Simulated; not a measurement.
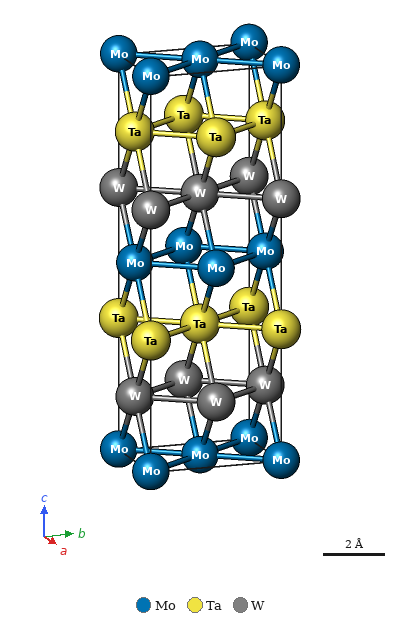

The input geometry (ball-and-stick view of the cell 4 times as large as that of the calculation, set on its symmetry axes, seen slightly off an axis). An atom can appear more than once, as a periodic image. Near neighbours in the periodic cell (some may lie outside the picture): Mo has 4 Mo at 2.79 Å, 2 Ta at 2.78 Å and 2 W at 2.70 Å; Ta has 2 Mo at 2.78 Å, 4 Ta at 2.79 Å and 2 W at 2.80 Å; W has 2 Mo at 2.70 Å, 2 Ta at 2.80 Å and 4 W at 2.79 Å.

## Single-point calculation of TaMoW

- system: TaMoW (3 atoms in the cell)
- method: DFT, PBE, plane waves, PAW, no spin polarisation

The structure derives from a Materials Project entry.

### The input
```yaml
crystal:
  lattice:
    - [0.0, 2.2860537581, 6.7468502203]
    - [1.6019476773, 0.0, 6.7468502203]
    - [1.6019476773, 2.2860537581, 0.0]
  atoms:
    - { symbol: Mo, position: [0.99759927, 0.99759927, 0.00240073] }
    - { symbol: Ta, position: [0.66630794, 0.66630794, 0.33369206] }
    - { symbol: W, position: [0.33609378, 0.33609378, 0.66390622] }
basis:
  ecutwfc: 420
  ecutrho_ratio: 4
kpoints:
  mp_grid: { grid: [14, 14, 14] }
hamiltonian:
  xc: pbe
scf:
  occupations: { method: tetrahedron }
  mixing: { algorithm: anderson, beta: 0.05, ndim: 8 }
output:
  forces: true
  stress: true
```

Run as:
```bash
dft run input.yaml --threads 4 --pin off --max-ram 9216MiB --backend cpu --events-out ev --progress --plain --runs-dir out
```

### Log
```
Warning: output.forces, output.stress, relax.cell or npt_langevin: where a Kohn–Sham band that disperses or a degenerate level is filled in part under the method tetrahedron, the forces or the stress that this run publishes need not agree with its energy (scf.occupations.method in the input reference, under Limitations); prefer a smearing scheme for the forces or the stress
basis.fft_grid_basis auto: the FFT boxes are laid along the combinations [[1, -1, 0], [0, 1, 0], [0, 0, 1]] of the cell's own vectors, 2.791, 6.934 and 2.791 Å long. The dense box has 20×48×20 points. Along the cell's own vectors, as sized, it would have 48×48×20, 2.40 times as many. basis.fft_grid_basis: typed keeps the cell's own vectors: state it where this run's energies or levels are differenced outside the engine with another run's, or held beside a run that keeps those vectors.
Engine: dft, aarch64-unknown-linux-gnu
Pseudopotentials: kind: paw
Pseudopotential: Mo, paw, valence charge 14, recommended cutoff 420 eV (normal), Mo.paw
Pseudopotential: Ta, paw, valence charge 13, recommended cutoff 420 eV (normal), Ta.paw
Pseudopotential: W, paw, valence charge 14, recommended cutoff 420 eV (normal), W.paw
Functional definition: PBE
  parameter kappa = 0.804
  parameter beta = 0.06672455060314922
  exchange = pbe_x(kappa = kappa, mu = beta*pi^2/3)
  correlation = pbe_c(beta = beta)
Crystal: 3 atoms, lattice volume = 49.416 Å³
Basis set: ecut = 420 eV, 965 PW (Γ), FFT grids on a1−a2, a2, a3, exchange–correlation on 40×96×40 points (8 copies of the dense FFT grid, shifted against one another)
Bands: 25, of which v1, the nominal top of the filled ones, is band 21 counted from 1 (20 counted from 0)
Symmetry: 4 space group operations
Space group: Fmm2 (ITA 42), of the structure as read, at distance tolerance 3.7e-5 Å
k-points: 428 of 2744 (time reversal used)
Non-local potential: Mo, projectors of the file, l = 0: 3, l = 1: 2, l = 2: 2, l = 3: 1
Non-local potential: Ta, projectors of the file, l = 0: 3, l = 1: 2, l = 2: 2, l = 3: 1
Non-local potential: W, projectors of the file, l = 0: 3, l = 1: 2, l = 2: 2, l = 3: 1
PAW form: soft (Blöchl's): semilocal exchange-correlation on the pseudo side does not see the compensation charge
PAW one-centre angular grid: Mo, 590 points (default); XC on 64 Gauss nodes
PAW one-centre angular grid: Ta, 590 points (default); XC on 64 Gauss nodes
PAW one-centre angular grid: W, 590 points (default); XC on 64 Gauss nodes
Initial density: superposition of atomic densities (neutral atoms: chi_scale 0, normalization atom), corrected by the library's trained network
Initial wavefunctions: pseudopotential atomic-orbital guess
Functional: x = pbe(κ = 0.804, μ = 0.2195149727645171), c = pbe(β = 0.06672455060314922)
SCF iter   1: F=—  HF=-25273.329252 eV  |F-HF|=—  |Δ(HF+E_count)|=         —  Δρ=5.77e-3  dr2=6.92e-2  ethr=1.77e-3  ⟨swp⟩=5.9  Hψ=45957  notcnv=0
preconditioner: auto → Kerker (q_TF=auto, 2.645 Å⁻¹)  [metal: no gap  n_scr=12 (ndim 8)  ℏωp=21.8 eV  f_vac=0.000]
SCF iter   2: F=—  HF=-25273.328255 eV  |F-HF|=—  |Δ(HF+E_count)|=   9.97e-4  Δρ=5.27e-3  dr2=5.75e-2  ethr=1.69e-4  ⟨swp⟩=1.0  Hψ=14134  notcnv=0  κ⁻¹=1.0e0(r=1)
SCF iter   3: F=—  HF=-25273.323930 eV  |F-HF|=—  |Δ(HF+E_count)|=   4.32e-3  Δρ=2.02e-3  dr2=1.69e-3  ethr=1.40e-4  ⟨swp⟩=2.0  Hψ=13383  notcnv=0  defer=1  κ⁻¹=3.6e-6(r=2)
SCF iter   4: F=—  HF=-25273.323754 eV  |F-HF|=—  |Δ(HF+E_count)|=   1.75e-4  Δρ=1.65e-3  dr2=1.38e-3  ethr=4.12e-6  ⟨swp⟩=2.0  Hψ=12517  notcnv=0  defer=46  κ⁻¹=3.4e-6(r=3)
SCF iter   5: F=—  HF=-25273.323490 eV  |F-HF|=—  |Δ(HF+E_count)|=   2.65e-4  Δρ=6.61e-4  dr2=3.13e-4  ethr=3.37e-6  ⟨swp⟩=2.2  Hψ=15895  notcnv=0  defer=56  κ⁻¹=2.5e-6(r=4)
SCF iter   6: F=—  HF=-25273.323575 eV  |F-HF|=—  |Δ(HF+E_count)|=   8.54e-5  Δρ=1.05e-3  dr2=1.09e-3  ethr=7.64e-7  ⟨swp⟩=2.1  Hψ=14733  notcnv=0  defer=80  κ⁻¹=1.0e-6(r=5)
SCF iter   7: F=—  HF=-25273.323442 eV  |F-HF|=—  |Δ(HF+E_count)|=   1.34e-4  Δρ=2.20e-4  dr2=3.19e-5  ethr=7.64e-7  ⟨swp⟩=2.2  Hψ=18760  notcnv=0  defer=80  κ⁻¹=1.2e-7(r=6)
SCF iter   8: F=—  HF=-25273.323444 eV  |F-HF|=—  |Δ(HF+E_count)|=   2.48e-6  Δρ=1.74e-4  dr2=1.47e-5  ethr=7.77e-8  ⟨swp⟩=2.0  Hψ=12288  notcnv=0  defer=80  κ⁻¹=4.1e-8(r=7)
SCF iter   9: F=—  HF=-25273.323443 eV  |F-HF|=—  |Δ(HF+E_count)|=   1.43e-6  Δρ=4.88e-5  dr2=3.26e-6  ethr=3.60e-8  ⟨swp⟩=2.1  Hψ=15714  notcnv=0  defer=80  κ⁻¹=4.5e-9(r=7)
SCF iter  10: F=—  HF=-25273.323443 eV  |F-HF|=—  |Δ(HF+E_count)|=   5.10e-7  Δρ=3.25e-5  dr2=6.30e-7  ethr=7.96e-9  ⟨swp⟩=2.1  Hψ=15161  notcnv=0  defer=80  κ⁻¹=7.7e-8(r=7)
SCF iter  11: F=—  HF=-25273.323443 eV  |F-HF|=—  |Δ(HF+E_count)|=   1.99e-7  Δρ=1.86e-5  dr2=1.25e-7  ethr=1.54e-9  ⟨swp⟩=2.0  Hψ=12795  notcnv=0  defer=80  κ⁻¹=1.8e-7(r=7)
SCF iter  12: F=-25273.323443 eV  HF=-25273.323443 eV  |F-HF|=3.22e-9  |Δ(HF+E_count)|=   7.94e-8  Δρ=4.62e-6  dr2=6.62e-9  ethr=2.44e-10  ⟨swp⟩=4.3  Hψ=34596  notcnv=0
SCF 1 converged in 12 iterations: F = -25273.323443 eV  dr2 = 6.62e-9
  greatest PAW one-centre occupation: 1.000 electrons in one spin orbital (limit 2), on the W atom at site 2 (counted from 0), in its partial waves of l = 0
```

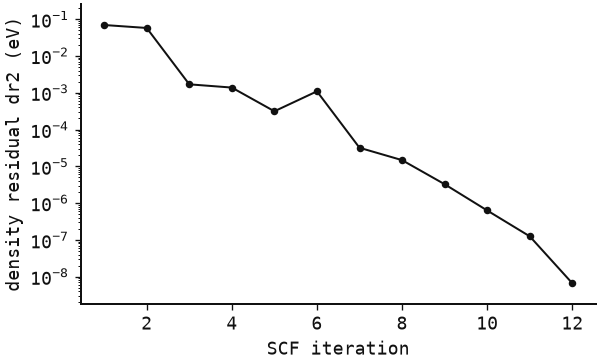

Convergence of the self-consistent field: density residual dr2 against the SCF iteration. The residual comes down, with one marked jump up, by a factor of about 3, at step 6.

```
SCF converged after 12 iterations
Stability not checked: this state was not tested for a lower state beside it, because cold or Methfessel-Paxton smearing, or corrected tetrahedra, fill the levels in a way that the test cannot read (fill_not_monotonic; see scf.lower_state_search)
Free energy (F): -25273.323443 eV
Harris-Foulkes:  -25273.323443 eV  (|F-HF|=3.22e-9)
Internal energy: -25273.323426 eV  (E = F + TS)
E sigma→0 (E₀):  -25273.323443 eV
Entropy (-TS):   -0.000017 eV (-0.006 meV/atom)
Fermi energy:    20.517024 eV
--- Per-component energies (eV) ---
  E_band       = -243.016137
  E_kinetic    = 1257.019328
  E_local      = -1965.289283  (includes V_loc(G=0)·N_el)
  E_nonlocal   = 158.424925
  E_hartree    = 680.583933
  E_xc         = -669.171295
  E_vxc        = -672.239977  (∫ρ·V_xc dr)
  E_paw        = -20160.549413  (= ΣΔE_a)
  E_vpaw       = -382.098485  (= ΣTr[D̂ρ^β])
  E_aug_tail   = 0.000130  (compensation charges beyond the density's cutoff)
  E_ewald      = -4574.341751
  E_smearing   = -0.000017  (= −TS)
  E_closure    = -0.000000  (closes the sum)
  Σ components = -25273.323443   (vs F -25273.323443, Δ=0.00e0)
--- Forces (eV/Å), atoms counted from 1 ---
  atom   1  Mo     0.00000000    -0.00000000     0.02069377
  atom   2  Ta    -0.00000000     0.00000000    -0.02007635
  atom   3  W      0.00000000     0.00000000    -0.00055997
  max |Σ_I F_I| component: 5.74e-5 eV/Å
--- Stress (GPa, compression-positive) ---
        1.919114       0.000000      -0.000000
        0.000000       2.339356       0.000000
       -0.000000       0.000000       2.565446
  P = ⅓ Tr σ = 2.2746 GPa (22.746 kbar)
--- Band table (eV; the first three rows and the last of 428) ---
  k-point 0: bands = ["-53.1100", "-46.5820", "-40.2190", "-17.4480", "-17.0560", "-16.8639", "-14.3871", "-13.9312", "-13.7593", "-13.0999", "-12.6894", "-12.4769", "12.3259", "15.1157", "15.8401", "18.0091", "18.7027", "19.8062", "19.8227", "19.9811", "20.4080", "20.4350", "22.3677", "22.5319", "22.9798"]
  k-point 1: bands = ["-53.1073", "-46.5780", "-40.2139", "-17.4425", "-17.0795", "-16.8853", "-14.3771", "-13.9550", "-13.7811", "-13.0981", "-12.7196", "-12.5054", "12.5087", "15.2828", "15.9944", "18.0251", "18.7169", "19.5049", "19.8171", "19.9772", "20.2017", "20.4966", "22.2713", "22.5023", "22.9304"]
  k-point 2: bands = ["-53.0998", "-46.5669", "-40.1998", "-17.4270", "-17.1643", "-16.9249", "-14.3512", "-14.0431", "-13.8190", "-13.0931", "-12.8324", "-12.5535", "13.0298", "15.7163", "16.3947", "18.0324", "18.6901", "19.0487", "19.4555", "19.8135", "20.0041", "20.8762", "22.0904", "22.3595", "22.8437"]
  k-point 427: bands = ["-53.1100", "-46.5820", "-40.2189", "-17.4554", "-17.0562", "-16.8639", "-14.3441", "-13.9296", "-13.7593", "-13.1387", "-12.6910", "-12.4769", "13.0778", "14.0750", "15.5770", "17.8003", "19.2394", "19.6299", "20.0630", "20.1759", "20.5097", "21.8424", "21.9070", "22.2072", "22.5440"]
```

### Results in brief

| quantity | value |
| --- | --- |
| outcome | converged |
| space group (tolerance 0.01 Å) | Fmm2 (42) |
| electrons treated | 41 |
| free energy | −25273.3234 eV |
| Fermi energy | 20.517 eV |
| pressure | 2.27 GPa |
| largest force (length of the vector) | 0.021 eV/Å |
| hardware | 4 threads of Arm Neoverse V1, 112 GiB of memory available, shared host |
| wall time | 19 s (CPU time 75 s) |
| peak memory | 0.76 GiB |

### Notes

Settings chosen away from the usual ones: scf.mixing.algorithm = "anderson", scf.mixing.beta = 0.05, scf.mixing.ndim = 8, scf.occupations.width = null, scf.occupations.method = "tetrahedron". Warnings of the run: forces and stress from tetrahedron occupations may miss the slope of the energy. Spin–orbit coupling is left out, which matters for Ta and W.
